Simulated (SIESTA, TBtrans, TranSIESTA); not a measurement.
# Transport through point contact of two Pt(111) tips, apexes (Pt and Pt) 2.81 Å apart as built, 3 x 3 cell (relaxed at zero bias, lead layers held), part 2 of 4

The experiment to be met: the conductance histogram of clean platinum break junctions at 4.2 K has a large peak at 1.4 to 1.8 G0, from contacts of one atom (Measurement of the conductance of a hydrogen molecule (2002), arXiv cond-mat/0208407). Aim: how much does the transmission of point contact of two Pt(111) tips, apexes (Pt and Pt) 2.81 Å apart as built, 3 x 3 cell (relaxed at zero bias, lead layers held) hang on the level of theory, and what does each level cost? The current runs along the third cell vector; the first and last atoms are layers of the leads.

SIESTA 5.4.2, TBtrans 5.4.2 and TranSIESTA 5.4.2; PBE, numerical atomic orbitals (SZP), PseudoDojo norm-conserving files converted to PSML; other levels are named step by step (the session's first sound run).

So far. Step 2 (Relaxing the channel): The path lists 10 of the run's 17 geometries, picked evenly, with step numbers rebuilt afterwards that can be off by one. From the first geometry to the last the energy changes by -0.492 eV. Step 3 (Bulk run of the lead): SIESTA lists orbital radii in bohr. The longest on the lead's atoms, 6.39 bohr, is 3.38 Å, so two such orbitals overlap up to 6.77 Å; the nearest atoms of layers two apart are 9.31 Å apart.

**4. The junction at zero bias, case PBE, SZP, periodic**

This step: PBE, numerical atomic orbitals (SZP), PseudoDojo norm-conserving files converted to PSML; periodic run of the junction (SIESTA 5.4.2).

System of this step: point contact of two Pt(111) tips, apexes (Pt and Pt) 2.81 Å apart as built, 3 x 3 cell as built, then relaxed. The cell holds 71 atoms: 71 Pt. Its edges and angles: a = 8.422 Å, b = 8.422 Å, c = 25.502 Å, α = 90.0°, β = 90.0°, γ = 60.0°. Regions: left electrode layer, 27 atoms (27 Pt); scattering region, 17 atoms (17 Pt); right electrode layer, 27 atoms (27 Pt). The structure's axis is c.

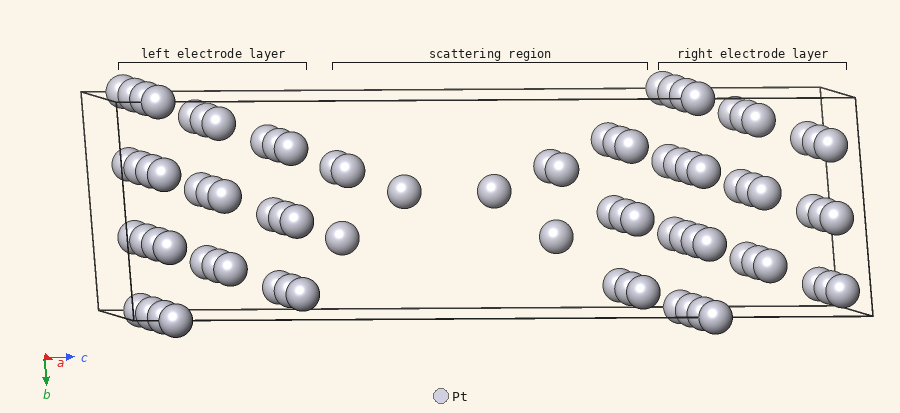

The cell of this step (platinum light grey). Some periodic images of atoms are drawn too.

The junction runs as a periodic cell, and its Hamiltonian is saved for the transmission.

Input file DEV.fdf:

```
SystemLabel DEV
NumberOfAtoms 71
NumberOfSpecies 1
%block ChemicalSpeciesLabel
  1 78 Pt
%endblock ChemicalSpeciesLabel
LatticeConstant 1.0 Ang
%block LatticeVectors
  8.421642 0.000000 0.000000
  4.210821 7.293356 0.000000
  0.000000 0.000000 25.501598
%endblock LatticeVectors
AtomicCoordinatesFormat Ang
%block AtomicCoordinatesAndAtomicSpecies
  0.000000 0.000000 1.146040 1
  1.403607 2.431119 1.146040 1
  2.807214 4.862237 1.146040 1
  2.807214 0.000000 1.146040 1
  4.210821 2.431119 1.146040 1
  5.614428 4.862237 1.146040 1
  5.614428 0.000000 1.146040 1
  7.018035 2.431119 1.146040 1
  8.421642 4.862237 1.146040 1
  1.403607 0.810373 3.438121 1
  2.807214 3.241491 3.438121 1
  4.210821 5.672610 3.438121 1
  4.210821 0.810373 3.438121 1
  5.614428 3.241491 3.438121 1
  7.018035 5.672610 3.438121 1
  7.018035 0.810373 3.438121 1
  8.421642 3.241491 3.438121 1
  9.825249 5.672610 3.438121 1
  2.807214 1.620746 5.730201 1
  4.210821 4.051864 5.730201 1
  5.614428 6.482983 5.730201 1
  5.614428 1.620746 5.730201 1
  7.018035 4.051864 5.730201 1
  8.421642 6.482983 5.730201 1
  8.421642 1.620746 5.730201 1
  9.825249 4.051864 5.730201 1
  11.228856 6.482983 5.730201 1
  4.249323 2.453377 7.904067 1
  5.615245 4.813647 7.904956 1
  6.976360 2.456121 7.904955 1
  5.613764 3.241108 10.046715 1
  5.615974 3.242383 13.148321 1
  4.254378 2.456266 15.286431 1
  5.615515 4.810929 15.288891 1
  6.974144 2.457714 15.288891 1
  2.807214 1.620746 17.479316 1
  4.210821 4.051864 17.479316 1
  5.614428 6.482983 17.479316 1
  5.614428 1.620746 17.479316 1
  7.018035 4.051864 17.479316 1
  8.421642 6.482983 17.479316 1
  8.421642 1.620746 17.479316 1
  9.825249 4.051864 17.479316 1
  11.228856 6.482983 17.479316 1
  0.000000 0.000000 19.771396 1
  1.403607 2.431119 19.771396 1
  2.807214 4.862237 19.771396 1
  2.807214 0.000000 19.771396 1
  4.210821 2.431119 19.771396 1
  5.614428 4.862237 19.771396 1
  5.614428 0.000000 19.771396 1
  7.018035 2.431119 19.771396 1
  8.421642 4.862237 19.771396 1
  1.403607 0.810373 22.063477 1
  2.807214 3.241491 22.063477 1
  4.210821 5.672610 22.063477 1
  4.210821 0.810373 22.063477 1
  5.614428 3.241491 22.063477 1
  7.018035 5.672610 22.063477 1
  7.018035 0.810373 22.063477 1
  8.421642 3.241491 22.063477 1
  9.825249 5.672610 22.063477 1
  2.807214 1.620746 24.355557 1
  4.210821 4.051864 24.355557 1
  5.614428 6.482983 24.355557 1
  5.614428 1.620746 24.355557 1
  7.018035 4.051864 24.355557 1
  8.421642 6.482983 24.355557 1
  8.421642 1.620746 24.355557 1
  9.825249 4.051864 24.355557 1
  11.228856 6.482983 24.355557 1
%endblock AtomicCoordinatesAndAtomicSpecies
XC.Functional GGA
XC.Authors PBE
PAO.BasisSize SZP
PAO.EnergyShift 0.01 Ry
PAO.SplitNorm 0.15
Mesh.Cutoff 300 Ry
ElectronicTemperature 300 K
Spin non-polarized
MaxSCFIterations 200
SCF.MustConverge true
SCF.DM.Tolerance 0.0001
SCF.H.Tolerance 0.001 eV
SCF.Mixer.Method Pulay
SCF.Mixer.Weight 0.05
SCF.Mixer.History 10
WriteMullikenPop 1
%block kgrid.MonkhorstPack
  4 0 0 0.0
  0 4 0 0.0
  0 0 2 0.0
%endblock kgrid.MonkhorstPack
%block TS.Elecs
  Left
  Right
%endblock TS.Elecs
%block TS.Elec.Left
  HS ELEC.TSHS
  chemical-potential Left
  semi-inf-direction -A3
  electrode-position 1
  bulk false
  Eta 0.0001 eV
  Out-of-core true
  tbt.Out-of-core false
%endblock TS.Elec.Left
%block TS.Elec.Right
  HS ELEC.TSHS
  chemical-potential Right
  semi-inf-direction +A3
  electrode-position end -1
  bulk false
  Eta 0.0001 eV
  Out-of-core true
  tbt.Out-of-core false
%endblock TS.Elec.Right
%block TS.ChemPots
  Left
  Right
%endblock TS.ChemPots
%block TS.ChemPot.Left
  mu V/2
  contour.eq
    begin
      C-Left
      T-Left
    end
%endblock TS.ChemPot.Left
%block TS.Contour.C-Left
  part circle
  from -120.0 eV + V/2 to -10 kT + V/2
  points 40
  method g-legendre
%endblock TS.Contour.C-Left
%block TS.Contour.T-Left
  part tail
  from prev to inf
  points 10
  method g-fermi
%endblock TS.Contour.T-Left
%block TS.ChemPot.Right
  mu -V/2
  contour.eq
    begin
      C-Right
      T-Right
    end
%endblock TS.ChemPot.Right
%block TS.Contour.C-Right
  part circle
  from -120.0 eV - V/2 to -10 kT - V/2
  points 40
  method g-legendre
%endblock TS.Contour.C-Right
%block TS.Contour.T-Right
  part tail
  from prev to inf
  points 10
  method g-fermi
%endblock TS.Contour.T-Right
TS.Elecs.Neglect.Principal true
TS.Contours.Eq.Pole 2.5 eV
%block TS.Contours.nEq
  neq
%endblock TS.Contours.nEq
%block TS.Contour.nEq.neq
  part line
  from -|V|/2 - 5 kT to |V|/2 + 5 kT
  delta 0.02 eV
  method mid-rule
%endblock TS.Contour.nEq.neq
SaveElectrostaticPotential true
DM.UseSaveDM true
SolutionMethod diagon
TS.HS.Save true
```

Command:

```bash
OMP_NUM_THREADS=1 mpirun -n 8 siesta DEV.fdf > periodic.scf0.out
```

What it wrote:

```text
[set-up: chosen lines alone; mixer, timer, moment and ruler lines and repeats of a warning are left out throughout]
                           *  WELCOME TO SIESTA  *
reinit: Reading from file DEV.fdf
reinit: System Label: DEV
Semicore shell(s) with  8 electrons included in the valence for Pt
# WARNING: This information might be incomplete!
siesta: System type = bulk
initatomlists: Number of atoms, orbitals, and projectors:     71   923  2272
redata: Spin configuration                          = none
redata: Mesh Cutoff                                 =   300.0000 Ry
redata: Max. number of SCF Iter                     =      200
Total number of electrons:  1278.000000
siesta: k-grid: Number of k-points = 23
Attempting to read DM from file... Failed...
InitMesh: MESH = 80 x 80 x 270 = 1728000
InitMesh: Mesh cutoff (required, used) =   300.000   309.810 Ry
[...]
iscf     Eharris(eV)        E_KS(eV)     FreeEng(eV)     dDmax    Ef(eV) dHmax(eV)
   scf:    1  -249239.155280  -251191.004106  -251191.261465  0.683095  0.278201 89.677694
   scf:    2  -203407.529490  -238118.652139  -238118.772876  1.790565 -0.221018380.921822
   scf:    3  -251742.467153  -252045.097532  -252045.394595  1.728855 -0.378306 19.872860
   scf:    4  -251933.412855  -251994.178536  -251994.463705  0.037232 -0.320620 25.114952
   scf:    5  -251503.115398  -251916.203480  -251916.505747  0.270159 -0.935037 45.609980
   scf:    6  -251925.810858  -252064.810833  -252065.137697  0.376687 -1.379679 22.137158
   scf:    7  -251479.606556  -251876.113760  -251876.417350  0.437958 -1.890362 56.812827
   scf:    8  -252249.187706  -252105.107961  -252105.448280  0.129171 -2.041916 28.828956
   scf:    9  -251042.660333  -251890.780290  -251891.085747  0.303814 -2.464918 50.697170
   scf:   10  -252269.530544  -252151.585193  -252151.906684  0.307228 -2.742539 17.305436
   scf:   11  -252180.642330  -252184.989473  -252185.340366  0.074615 -2.822956  2.953757
   scf:   12  -252186.188553  -252186.594654  -252186.947464  0.054967 -2.887615  2.206976
   scf:   13  -252187.904477  -252187.628272  -252187.980498  0.031351 -2.931013  1.445656
   scf:   14  -252188.290396  -252188.187507  -252188.538969  0.036898 -2.938238  0.879721
   scf:   15  -252187.921869  -252188.245007  -252188.597944  0.013360 -2.974295  1.309558
   scf:   16  -252188.306732  -252188.400487  -252188.756027  0.005020 -2.976048  0.318713
   scf:   17  -252188.409621  -252188.410674  -252188.765850  0.001612 -2.975189  0.111029
   scf:   18  -252188.412219  -252188.411625  -252188.767010  0.000626 -2.974292  0.078483
   scf:   19  -252188.412463  -252188.412221  -252188.768075  0.000868 -2.975036  0.041471
   scf:   20  -252188.412873  -252188.412753  -252188.769077  0.001137 -2.975366  0.055404
   scf:   21  -252188.412828  -252188.412853  -252188.769512  0.000649 -2.975008  0.022687
   scf:   22  -252188.412681  -252188.412793  -252188.769618  0.000327 -2.975070  0.016571
   scf:   23  -252188.412741  -252188.412777  -252188.769734  0.000240 -2.974397  0.007928
   scf:   24  -252188.412705  -252188.412747  -252188.769805  0.000182 -2.973686  0.009389
   scf:   25  -252188.412684  -252188.412717  -252188.769835  0.000102 -2.973413  0.007871
   scf:   26  -252188.412622  -252188.412671  -252188.769862  0.000145 -2.973413  0.006039
   scf:   27  -252188.412523  -252188.412599  -252188.769880  0.000154 -2.973712  0.002713
   scf:   28  -252188.412560  -252188.412580  -252188.769883  0.000062 -2.973797  0.001795
   scf:   29  -252188.412568  -252188.412574  -252188.769884  0.000024 -2.973841  0.001466
   scf:   30  -252188.412573  -252188.412573  -252188.769884  0.000021 -2.973895  0.000672
SCF Convergence by DM+H criterion
max |DM_out - DM_in|         :     0.0000205817
max |H_out - H_in|      (eV) :     0.0006717579
SCF cycle converged after 30 iterations
[...]
siesta: E_KS(eV) =          -252188.4126
[...]
Max    0.992778    constrained
[...]
siesta: Final energy (eV):
siesta:  Band Struct. =  -42406.159888
siesta:       Kinetic =   71768.037781
siesta:       Hartree =  424805.931463
siesta:         Edftu =       0.000000
siesta:       Eso     =       0.000000
siesta:    Ext. field =       0.000000
siesta:         Exch. =  -43058.858485
siesta:         Corr. =   -2772.559511
siesta:     Bulk bias =       0.000000
siesta:   Exch.-corr. =  -45831.417996
siesta:  Ion-electron = -930959.780072
siesta:       Ion-ion =  228028.816252
siesta:       Ekinion =       0.000000
siesta: D3 dispersion =       0.000000
siesta:         Total = -252188.412573
siesta:         Fermi =      -2.973895
[...]
WARNING: BASIS_ENTHALPY and BASIS_HARRIS_ENTHALPY files are deprecated. They will be removed in future releases.
[...]
dhscf: Vacuum level (max, mean) =    1.962335    1.741941 eV
[...]
Job completed
Job completed
```

Elapsed: 8.8 min, on 8 MPI ranks of Arm Neoverse V1, shared host; peak memory 2 GiB.

Numbers from this step:

```
free energy  : -252188.7699 eV
Fermi energy : -2.974 eV
orbitals     : 923
```

This run is periodic; the leads' self-energies come in only at the next step. The largest force on an atom between the electrode layers is 0.83 eV/Å; atoms there that the relaxation held count too.

**5. Transmission at zero bias, case PBE, SZP, periodic**

This step: PBE, numerical atomic orbitals (SZP), PseudoDojo norm-conserving files converted to PSML; Hamiltonian of the periodic cell between leads' self-energies (TBtrans 5.4.2).

T(E) comes from the Green function of the saved Hamiltonian with both leads attached, energy by energy.

Input file TBT.fdf:

```
TS.Voltage 0 eV
TBT.HS DEV.TSHS
%block TBT.k
  4 0 0 0.0
  0 4 0 0.0
  0 0 1 0.0
%endblock TBT.k
%block TBT.Contour.line
  from -1.02 eV to 1.02 eV
  delta 0.04 eV
  method mid-rule
%endblock TBT.Contour.line
TBT.T.Bulk true
TBT.DOS.Gf true
TBT.T.Eig 5
TBT.Elecs.Eta 0.0001 eV
%include DEV.fdf
```

Command:

```bash
OMP_NUM_THREADS=1 mpirun -n 8 tbtrans TBT.fdf > periodic.tbt0.out
```

What it wrote:

```text
[set-up: chosen lines alone; mixer, timer, moment and ruler lines and repeats of a warning are left out throughout]
                           *  WELCOME TO TBtrans  *
reinit: Reading from file TBT.fdf
reinit: System Label: DEV
tbt: Number of transport k-points = 10
tbt: Electronic temperature (reference)             =  300.0000 K
tbt: No applied bias
tbt:           >> Electrodes <<
tbt: >> Left
tbt:   Chemical shift                               =    0.000000 eV
tbt:   Electronic temperature                       =  300.000000 K
tbt:   Electrode self-energy imaginary Eta          =  0.1000E-03 eV
tbt: >> Right
tbt:   Chemical shift                               =    0.000000 eV
tbt:   Electronic temperature                       =  300.000000 K
tbt:   Electrode self-energy imaginary Eta          =  0.1000E-03 eV
ts:              >> TBtrans contour <<
 Left principal cell is perfect!
 Right principal cell is perfect!
Region (17): [A]-device
  [ 28 -- 44 ]
  [ 1 -- 27 ]
  [ 28 -- 31 ]
  [ 45 -- 71 ]
  [ 33 -- 44 ]
Region (3): [TRI] device region
tbt: [memory] sum of electrode and sparse: 31.201 MB
tbt: Estimated file size of DEV.TBT.nc: 1.822 MB
[...]
Currents (ensure entire Fermi function window):
Left -> Right, V [V] / I [A]:  0.00000     V /  0.00000     A
Left -> Right, V [V] / P [W]:  0.00000     V /  0.00000     W
```

Elapsed: 5.1 min, on 8 MPI ranks; peak memory 0.82 GiB.

Numbers from this step:

```
transmission at the Fermi level : 2.165
open channels of the lead       : 16.23
conductance                     : 2.253 G₀
```

One spin. Table of transmission by energy, zero at the Fermi level:

| energy (eV) | transmission |
| --- | --- |
| -1.000 | 1.16 |
| -0.920 | 1.25 |
| -0.800 | 1.52 |
| -0.720 | 1.91 |
| -0.600 | 1.20 |
| -0.520 | 1.02 |
| -0.400 | 1.09 |
| -0.320 | 1.35 |
| -0.200 | 2.04 |
| -0.120 | 2.49 |
| -0.080 | 2.55 |
| 0.000 | 2.17 |
| 0.120 | 1.62 |
| 0.200 | 1.22 |
| 0.320 | 1.04 |
| 0.400 | 1.01 |
| 0.480 | 0.986 |
| 0.600 | 0.986 |
| 0.720 | 0.994 |
| 0.800 | 0.987 |
| 0.880 | 0.982 |
| 1.000 | 0.986 |

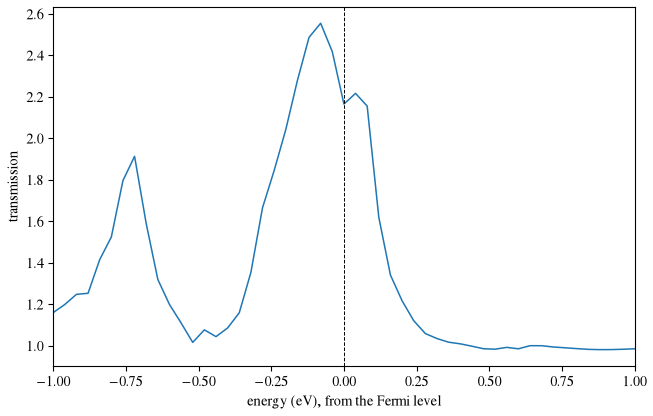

Transmission against energy.

At the mean Fermi level; k in fractions of b1, b2. Transmission by k:

| k1 | k2 | weight | t |
| --- | --- | --- | --- |
| -0.25 | 2.19e-17 | 0.125 | 2.731 |
| 0 | 0 | 0.0625 | 2.506 |
| 0.5 | -4.38e-17 | 0.0625 | 2.013 |
| -0.25 | 0.25 | 0.125 | 1.622 |
| 0 | 0.25 | 0.125 | 2.731 |
| 0.25 | 0.25 | 0.125 | 2.723 |
| 0.5 | 0.25 | 0.125 | 1.623 |
| -0.25 | 0.5 | 0.125 | 1.623 |
| 0 | 0.5 | 0.0625 | 2.013 |
| 0.5 | 0.5 | 0.0625 | 2.007 |

One spin. The open channels of the lead by energy, zero at the Fermi level:

| energy (eV) | open channels of the lead |
| --- | --- |
| -1.000 | 16.9 |
| -0.880 | 15.7 |
| -0.760 | 13.9 |
| -0.640 | 13.9 |
| -0.520 | 13.9 |
| -0.400 | 16.1 |
| -0.280 | 17.6 |
| -0.160 | 18.7 |
| -0.040 | 16.6 |
| 0.000 | 16.2 |
| 0.040 | 13.2 |
| 0.160 | 11.1 |
| 0.280 | 7.68 |
| 0.400 | 8.05 |
| 0.520 | 7.67 |
| 0.640 | 6.19 |
| 0.760 | 6.18 |
| 0.880 | 5.81 |
| 1.000 | 5.81 |

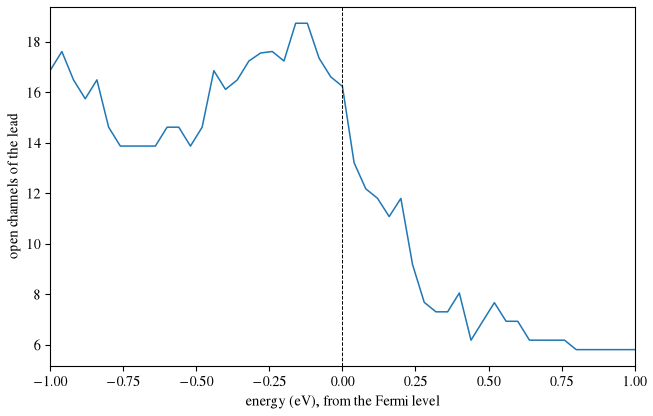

Open channels of the lead against energy.

The eigenchannel transmission by energy, zero at the Fermi level:

| energy (eV) | channel 1 | channel 2 | channel 3 | channel 4 | channel 5 |
| --- | --- | --- | --- | --- | --- |
| -1.000 | 0.765 | 0.244 | 0.0884 | 0.0565 | 0.00431 |
| -0.800 | 0.725 | 0.464 | 0.314 | 0.0133 | 0.00577 |
| -0.600 | 0.891 | 0.201 | 0.0985 | 0.00602 | 0.00195 |
| -0.400 | 0.760 | 0.223 | 0.0997 | 0.00276 | 7.4e-4 |
| -0.200 | 0.860 | 0.657 | 0.522 | 0.00174 | 7.3e-4 |
| 0.000 | 0.977 | 0.716 | 0.469 | 0.00234 | 0.00112 |
| 0.200 | 0.940 | 0.183 | 0.0941 | 2.7e-4 | 8.5e-5 |
| 0.400 | 0.950 | 0.0410 | 0.0186 | 2.4e-5 | 7.0e-6 |
| 0.600 | 0.936 | 0.0315 | 0.0180 | 2.3e-5 | 7.7e-7 |
| 0.800 | 0.943 | 0.0275 | 0.0158 | 1.8e-5 | 4.0e-7 |
| 1.000 | 0.942 | 0.0256 | 0.0180 | 2.0e-5 | 3.9e-7 |

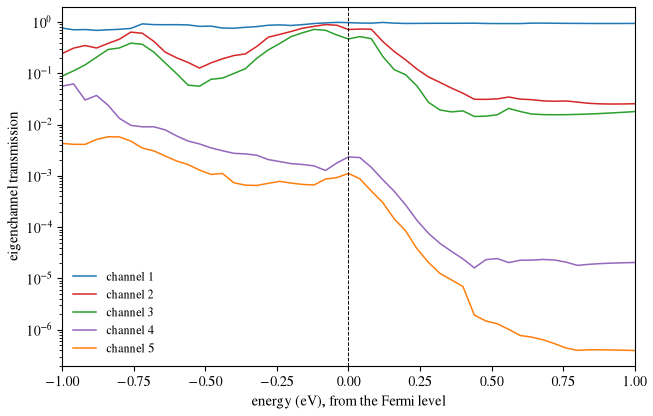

Eigenchannel transmission against energy.

The conductance is 2.25 G0. The largest eigenchannels at the Fermi level pass 0.98, 0.72 and 0.47 (means over the transverse mesh). By hand: With G0 = 2e²/h = 77.48 µS, G = 2.25 × 77.48 µS = 175 µS, a resistance of 5.73 kΩ a cell.

**6. The junction at zero bias, case basis SZ**

This step: PBE, numerical atomic orbitals (SZ), PseudoDojo norm-conserving files converted to PSML; periodic run of the junction (SIESTA 5.4.2).

Changed here: basis SZ. A smaller basis is cheaper as a rule and a larger one more complete; the conductance shows what that is worth. The electrode was run again at this level first.

Changes to DEV.fdf since step 4:

```diff
@@ -88,3 +88,3 @@
 XC.Authors PBE
-PAO.BasisSize SZP
+PAO.BasisSize SZ
 PAO.EnergyShift 0.01 Ry
```

Command:

```bash
OMP_NUM_THREADS=1 mpirun -n 8 siesta DEV.fdf > sz.scf0.out
```

What it wrote:

```text
[...]
initatomlists: Number of atoms, orbitals, and projectors:     71   710  2272
siesta: k-grid: Number of k-points = 23
Attempting to read DM from file... Failed...
InitMesh: MESH = 80 x 80 x 270 = 1728000
[...]
iscf     Eharris(eV)        E_KS(eV)     FreeEng(eV)     dDmax    Ef(eV) dHmax(eV)
[...]
scf:   28  -251949.097916  -251949.097924  -251949.425689  0.000060 -0.346461  0.002028
   scf:   29  -251949.097867  -251949.097896  -251949.425692  0.000133 -0.346217  0.001972
   scf:   30  -251949.097836  -251949.097866  -251949.425693  0.000106 -0.346213  0.001342
   scf:   31  -251949.097863  -251949.097864  -251949.425693  0.000021 -0.346105  0.000404
[...]
SCF Convergence by DM+H criterion
max |DM_out - DM_in|         :     0.0000205549
max |H_out - H_in|      (eV) :     0.0004038098
SCF cycle converged after 31 iterations
siesta:         Total = -251949.097864
siesta:         Fermi =      -0.346105
dhscf: Vacuum level (max, mean) =    1.061349    0.996133 eV
Job completed
```

Wall time 5.1 min (8 MPI ranks); peak memory 1.7 GiB.

**7. Transmission at zero bias, case basis SZ**

This step: PBE, numerical atomic orbitals (SZ), PseudoDojo norm-conserving files converted to PSML; Hamiltonian of the periodic cell between leads' self-energies (TBtrans 5.4.2).

TBT.fdf is that of step 5.

Command:

```bash
OMP_NUM_THREADS=1 mpirun -n 8 tbtrans TBT.fdf > sz.tbt0.out
```

What it wrote:

```text
[set-up: chosen lines alone; mixer, timer, moment and ruler lines and repeats of a warning are left out throughout]
                           *  WELCOME TO TBtrans  *
reinit: Reading from file TBT.fdf
reinit: System Label: DEV
tbt: Number of transport k-points = 10
tbt: Electronic temperature (reference)             =  300.0000 K
tbt: No applied bias
tbt:           >> Electrodes <<
tbt: >> Left
tbt:   Chemical shift                               =    0.000000 eV
tbt:   Electronic temperature                       =  300.000000 K
[...]
tbt:   Electronic temperature                       =  300.000000 K
tbt:   Electrode self-energy imaginary Eta          =  0.1000E-03 eV
ts:              >> TBtrans contour <<
 Left principal cell is perfect!
 Right principal cell is perfect!
Region (17): [A]-device
  [ 28 -- 44 ]
  [ 1 -- 27 ]
  [ 28 -- 31 ]
  [ 45 -- 71 ]
  [ 33 -- 44 ]
Region (3): [TRI] device region
tbt: [memory] sum of electrode and sparse: 15.845 MB
tbt: Estimated file size of DEV.TBT.nc: 1.406 MB
[...]
Currents (ensure entire Fermi function window):
Left -> Right, V [V] / I [A]:  0.00000     V /  0.00000     A
Left -> Right, V [V] / P [W]:  0.00000     V /  0.00000     W
```

Wall time 2.4 min (8 MPI ranks); peak memory 0.57 GiB.

One spin. Transmission against energy, zero at the Fermi level:

| energy (eV) | transmission |
| --- | --- |
| -1.000 | 1.42 |
| -0.920 | 1.95 |
| -0.840 | 1.78 |
| -0.680 | 1.16 |
| -0.520 | 0.951 |
| -0.400 | 0.886 |
| -0.240 | 1.09 |
| -0.080 | 2.19 |
| -0.040 | 2.25 |
| 0.000 | 2.14 |
| 0.080 | 1.81 |
| 0.240 | 0.889 |
| 0.400 | 0.798 |
| 0.520 | 0.764 |
| 0.680 | 0.751 |
| 0.840 | 0.853 |
| 1.000 | 0.868 |

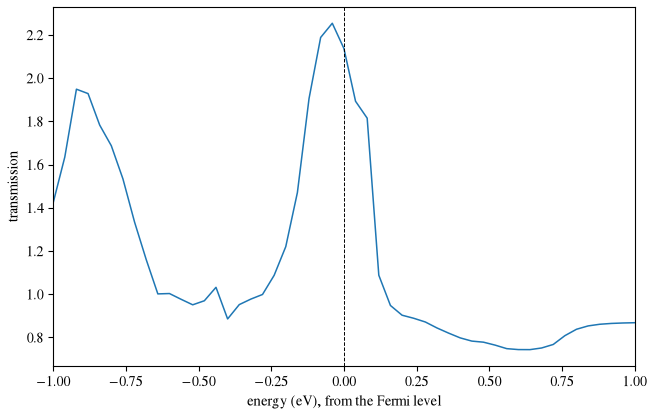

Transmission against energy.

The conductance is 2.05 G0, 8.8 % under that of the case PBE, SZP, periodic. The largest eigenchannels at the Fermi level pass 0.88, 0.77 and 0.48 (means over the transverse mesh).

(Part 2 of 4 ends here.)

[Logs are printed without paths, hosts, clocks, repeated set-up lines and the standing remarks that a program may print on its own settings, such as how far it seeks lower states.]

[Hosts, paths, dates, database ids (printed as entryN), source tags and the programs' standing remarks are cut or masked in the printed files.]

[The hand estimate by Mott's formula is printed only where it lies within 25 % of the full integral.]
